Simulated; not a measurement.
# AlNH (quartet): the correlation ladder at distance Al1–N2 = 3.046 Å, 6-31G, part 2 of 2

Gaussian basis; 6-31G, core rule «outside noble gas», up to 6 orbitals frozen.

**12. CASSCF and NEVPT2, 5 electrons in 5 orbitals**

The input, in.yaml:

```yaml
crystal:
  periodic: [false, false, false]
  atoms:
    - {symbol: Al, position_ang: [0.000000, 0.153167, 2.157943]}
    - {symbol: N, position_ang: [0.000000, 0.396916, -0.878288]}
    - {symbol: H, position_ang: [0.000000, -0.550082, -1.279655]}
basis:
  gaussian: {orbitals: 6-31G}
magnetization: {spin_polarized: false, initial_magnetization: 3}
correlation: {method: sc_nevpt2, electrons: outside_noble_gas, active_space: {window: {electrons: 5, orbitals: 5}}}
```

Started as:

```bash
$ dft run in.yaml --threads 1 --pin off --events-out ev --progress --plain --max-ram 2560MiB --backend cpu
```

What it wrote, shortened:

```text
Functional definition: HF
  name "HF"
  cite "Fock, Z. Phys. 61, 126 (1930) doi:10.1007/BF01340294"
  parent pbe
[...]
302 factors; integrals over basis functions are off by at most 3.4e-4 eV
[...]
mean field -8076.16169193 eV, -296.7934679596 hartree, gradient 7.5e-6 eV, S^2 3.750000; 13 other end points of the search recorded, 0 dependent functions left out
reference -8076.16169193 eV, -296.7934679596 hartree; 12, 9 occupied and 12, 15 virtual orbitals, 302 factors
state -8076.81762677 eV, -296.8175731202 hartree
state -8076.81762677 eV, -296.8175731202 hartree; corrected -8078.39174910 eV, -296.8754210488 hartree
state -8076.51332359 eV, -296.8063901846 hartree
state -8076.51332359 eV, -296.8063901846 hartree; corrected -8078.36588375 eV, -296.8744705148 hartree
state -8076.81762677 eV, -296.8175731202 hartree; corrected -8078.39174910 eV, -296.8754210488 hartree
Total energy: -8078.39174910 eV, -296.8754210488 hartree
```

Wall time 1.1 s (1 thread of AMD EPYC 7R13, shared host).

From the report: 17 determinants; active occupations 1.97, 1.00, 1.00, 1.00, 0.03.

**13. CASSCF and MRCISD+Q, 9 electrons in 9 orbitals**

in.yaml: that of step 12 with these lines changed.

```diff
@@ -9,2 +9,2 @@
 magnetization: {spin_polarized: false, initial_magnetization: 3}
-correlation: {method: sc_nevpt2, electrons: outside_noble_gas, active_space: {window: {electrons: 5, orbitals: 5}}}
+correlation: {method: fic_mrcisd_q, electrons: outside_noble_gas, active_space: {window: {electrons: 9, orbitals: 9}, shells: [{species: Al, l: s, shell: 3}, {species: Al, l: p, shell: 3}, {species: H, l: s, shell: 1}, {species: "N", l: s, shell: 2}, {species: "N", l: p, shell: 2}]}}
```

The command is unchanged.

What it wrote, shortened:

```text
Functional definition: HF
  name "HF"
  cite "Fock, Z. Phys. 61, 126 (1930) doi:10.1007/BF01340294"
  parent pbe
[...]
505 factors; integrals over basis functions are off by at most 1.7e-7 eV
[...]
mean field -8076.16175375 eV, -296.7934702313 hartree, gradient 8.0e-6 eV, S^2 3.750000; 13 other end points of the search recorded, 0 dependent functions left out
reference -8076.16175375 eV, -296.7934702313 hartree; 12, 9 occupied and 12, 15 virtual orbitals, 505 factors
state -8077.56472019 eV, -296.8450282970 hartree
contracted CI cycle   1: correlation 0.00000000 eV, 0.0000000000 hartree, residual 9.68e0 eV
contracted CI cycle   2: correlation -1.35117033 eV, -0.0496545937 hartree, residual 2.06e0 eV
contracted CI cycle   3: correlation -1.41684790 eV, -0.0520682001 hartree, residual 4.29e-1 eV
contracted CI cycle   4: correlation -1.42036592 eV, -0.0521974848 hartree, residual 1.20e-1 eV
contracted CI cycle   5: correlation -1.42061202 eV, -0.0522065289 hartree, residual 3.28e-2 eV
contracted CI cycle   6: correlation -1.42063155 eV, -0.0522072467 hartree, residual 7.47e-3 eV
contracted CI cycle   7: correlation -1.42063251 eV, -0.0522072817 hartree, residual 1.71e-3 eV
contracted CI cycle   8: correlation -1.42063256 eV, -0.0522072837 hartree, residual 4.93e-4 eV
state -8077.56472019 eV, -296.8450282970 hartree; corrected -8079.02325512 eV, -296.8986284671 hartree
Total energy: -8079.02325512 eV, -296.8986284671 hartree
Checks for a lower state left out: starts, orbital_swaps
```

Run time: 3.2 s. Hardware: 1 thread of AMD EPYC 7R13, shared host; peak memory 0.35 GiB.

From the report: 3,528 determinants; active occupations 2.00, 1.97, 1.92, 1.00, 1.00, 1.00, 0.05, 0.04, 0.03.

**14. CASSCF and NEVPT2, 9 electrons in 9 orbitals**

The input, in.yaml:

```yaml
crystal:
  periodic: [false, false, false]
  atoms:
    - {symbol: Al, position_ang: [0.000000, 0.153167, 2.157943]}
    - {symbol: N, position_ang: [0.000000, 0.396916, -0.878288]}
    - {symbol: H, position_ang: [0.000000, -0.550082, -1.279655]}
basis:
  gaussian: {orbitals: 6-31G}
magnetization: {spin_polarized: false, initial_magnetization: 3}
correlation: {method: sc_nevpt2, electrons: outside_noble_gas, active_space: {window: {electrons: 9, orbitals: 9}, shells: [{species: Al, l: s, shell: 3}, {species: Al, l: p, shell: 3}, {species: H, l: s, shell: 1}, {species: "N", l: s, shell: 2}, {species: "N", l: p, shell: 2}]}}
```

Same command.

What it wrote, shortened:

```text
Functional definition: HF
  name "HF"
  cite "Fock, Z. Phys. 61, 126 (1930) doi:10.1007/BF01340294"
  parent pbe
[...]
505 factors; integrals over basis functions are off by at most 1.7e-7 eV
[...]
mean field -8076.16175375 eV, -296.7934702313 hartree, gradient 8.0e-6 eV, S^2 3.750000; 13 other end points of the search recorded, 0 dependent functions left out
reference -8076.16175375 eV, -296.7934702313 hartree; 12, 9 occupied and 12, 15 virtual orbitals, 505 factors
state -8077.56472019 eV, -296.8450282970 hartree
state -8077.56472019 eV, -296.8450282970 hartree; corrected -8078.64837599 eV, -296.8848519133 hartree
Total energy: -8078.64837599 eV, -296.8848519133 hartree
Checks for a lower state left out: starts, orbital_swaps
```

Wall time 1.8 s (1 thread of AMD EPYC 7R13, shared host).

From the report: 3,528 determinants; active occupations 2.00, 1.97, 1.92, 1.00, 1.00, 1.00, 0.05, 0.04, 0.03.

**15. Full CI**

The input, in.yaml:

```yaml
crystal:
  periodic: [false, false, false]
  atoms:
    - {symbol: Al, position_ang: [0.000000, 0.153167, 2.157943]}
    - {symbol: N, position_ang: [0.000000, 0.396916, -0.878288]}
    - {symbol: H, position_ang: [0.000000, -0.550082, -1.279655]}
basis:
  gaussian: {orbitals: 6-31G}
magnetization: {spin_polarized: false, initial_magnetization: 3}
correlation: {method: fci, electrons: outside_noble_gas}
```

Started as:

```bash
$ dft run in.yaml --threads 2 --pin off --events-out ev --progress --plain --max-ram 15360MiB --backend cuda --devices 0, --max-vram 18GiB
```

What it wrote, shortened:

```text
Functional definition: HF
  name "HF"
  cite "Fock, Z. Phys. 61, 126 (1930) doi:10.1007/BF01340294"
  parent pbe
[...]
505 factors; integrals over basis functions are off by at most 1.7e-7 eV
[...]
mean field -8076.16175375 eV, -296.7934702313 hartree, gradient 8.0e-6 eV, S^2 3.750000; 13 other end points of the search recorded, 0 dependent functions left out
[...]
determinant -8076.16175375 eV, -296.7934702313 hartree, with singles and doubles -8079.00184625 eV, -296.8978417057 hartree
determinant -8076.13704394 eV, -296.7925621626 hartree, with singles and doubles -8078.97773313 eV, -296.8969555647 hartree
determinant -8076.16175375 eV, -296.7934702313 hartree, with singles and doubles -8079.00208955 eV, -296.8978506467 hartree
determinant -8076.13704394 eV, -296.7925621626 hartree, with singles and doubles -8078.97800243 eV, -296.8969654612 hartree
6 core orbitals not correlated: weight in the atoms' cores, before any rotation towards them, 1.000 or more for the frozen orbitals, at most 0.000 for the correlated occupied ones
reference -8076.16175375 eV, -296.7934702313 hartree; 6, 3 occupied and 12, 15 virtual orbitals, 505 factors
state -8079.03344943 eV, -296.8990031010 hartree
Total energy: -8079.03344943 eV, -296.8990031010 hartree
```

Run time: 3.8 s. Hardware: 1 × H100 (card shared with other runs) with 2 threads of AMD EPYC 7R13, shared host; peak host memory 0.81 GiB.

From the report: 7,588,672 determinants, symmetry A''.

**16. Natural occupations**

Natural occupations of the FCI state about the gap (report; correlated orbitals 1 to 10): 1.982, 1.965, 1.907, 0.998, 0.995, 0.994, 0.042, 0.042, 0.032, 0.012. The count of effectively unpaired electrons, Σ n²(2 − n)², is 3.06; a single determinant of this spin has 3.

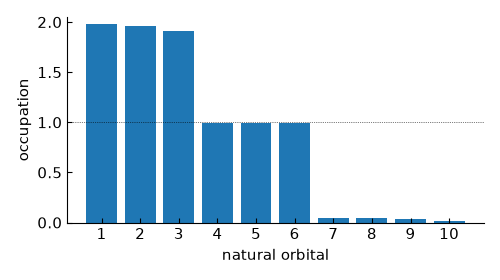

Natural occupations of the FCI state.

**17. The ladder**

The yardstick is full CI for this spin, exact in this basis with these frozen cores. Rows without a time come out of other runs: HF, MP2 and CCSD of CCSD(T), CCSDT of CCSDT(Q), CASSCF and MRCISD of the multireference runs.

Differences are taken before rounding.

```
          method  energy from the lowest RHF (kcal/mol)  from FCI (kcal/mol)         time
             RHF                                   0.00               +66.22             
             UHF                                  -3.04               +63.19             
            RMP2                                 -49.00               +17.22             
            UMP2                                 -49.77               +16.45             
            CISD                                 -62.20                +4.02       0.79 s
           RCCSD                                 -65.50                +0.72             
           UCCSD                                 -65.52                +0.70             
        RCCSD(T)                                 -66.01                +0.22        1.2 s
        UCCSD(T)                                 -66.02                +0.20        1.1 s
         BCCD(T)                                 -65.99                +0.23        1.4 s
          RCCSDT                                 -66.16                +0.07             
          UCCSDT                                 -66.18                +0.05             
       RCCSDT(Q)                                 -66.22                +0.01        3.5 s
       UCCSDT(Q)                                 -66.24                -0.01        3.1 s
         RCCSDTQ                                 -66.23                 0.00   11 s (GPU)
         UCCSDTQ                                 -66.25                -0.02   16 s (GPU)
     CASSCF pair                                 -15.13               +51.10             
     NEVPT2 pair                                 -51.43               +14.80        1.1 s
     MRCISD pair                                 -63.45                +2.77             
   MRCISD+Q pair                                 -66.67                -0.44        1.7 s
  CASSCF valence                                 -32.35               +33.87             
  NEVPT2 valence                                 -57.34                +8.88        1.8 s
  MRCISD valence                                 -65.12                +1.11             
MRCISD+Q valence                                 -65.99                +0.24        3.2 s
             FCI                                 -66.22                    0  3.8 s (GPU)
```

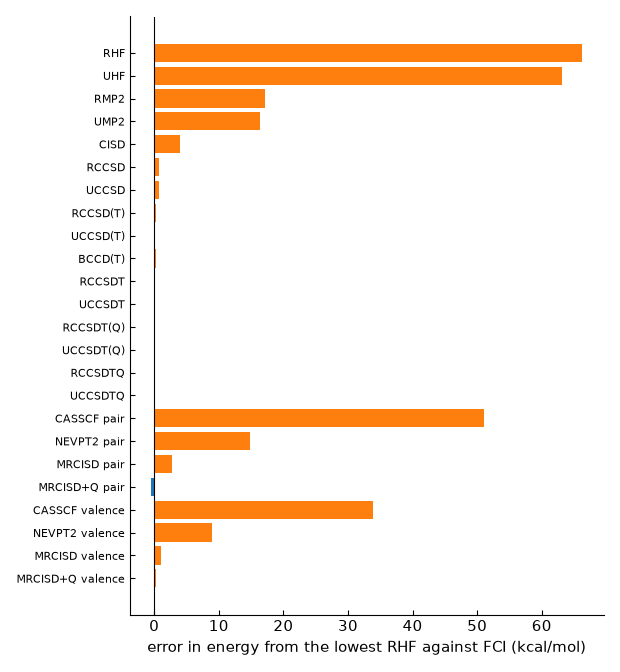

How far each level lands from FCI.

Some runs used a GPU and others CPU threads alone; cost is compared among the CPU runs only.

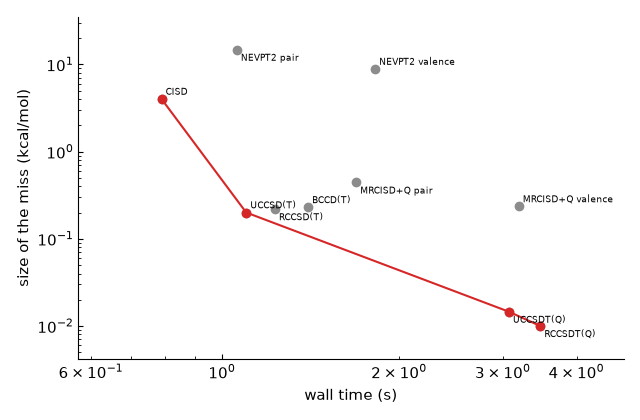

Accuracy for the time spent; red marks the levels that beat every quicker one drawn. Misses under 0.01 kcal/mol are drawn at that value. Times are from a shared host.

**18. Summary of results**

This closing draws on all 2 parts.

| quantity | value |
| --- | --- |
| FCI below the RHF energy | -2.8718 eV |
| RMP2 from FCI | +17.22 kcal/mol |
| UMP2 from FCI | +16.45 kcal/mol |
| RCCSD from FCI | +0.72 kcal/mol |
| RCCSD(T) from FCI | +0.22 kcal/mol |
| UCCSD(T) from FCI | +0.20 kcal/mol |
| RCCSDT(Q) from FCI | +0.01 kcal/mol |
| UCCSDT(Q) from FCI | -0.01 kcal/mol |
| NEVPT2 pair from FCI | +14.80 kcal/mol |
| MRCISD+Q pair from FCI | -0.44 kcal/mol |
| NEVPT2 valence from FCI | +8.88 kcal/mol |
| levels within 1 kcal/mol (43 meV) | RCCSD, UCCSD, RCCSD(T), UCCSD(T), BCCD(T), RCCSDT, UCCSDT, RCCSDT(Q), UCCSDT(Q), RCCSDTQ, UCCSDTQ, MRCISD+Q pair, MRCISD+Q valence |
| T1 diagnostic | 0.019 |
| effectively unpaired electrons | 3.06 |

In words: RCCSD(T) lands +0.22 kcal/mol from the yardstick (0.3 % of the correlation energy). MRCISD+Q pair falls below full CI: the +Q correction isn't variational, and the cores differ from full CI's. One determinant dominates. Of the multireference levels listed MRCISD+Q valence comes nearest in total energy (+0.24 kcal/mol), which doesn't show that its space is the better one. These misses are within one basis, not against nature; the frozen cores of restricted and unrestricted runs differ, which can shift their rows.

RCCSDT(Q) reaches 0.01 kcal/mol from the reference in 3.5 s; the quickest level in the cost chart, CISD, takes 0.79 s and misses by 4.02 kcal/mol.
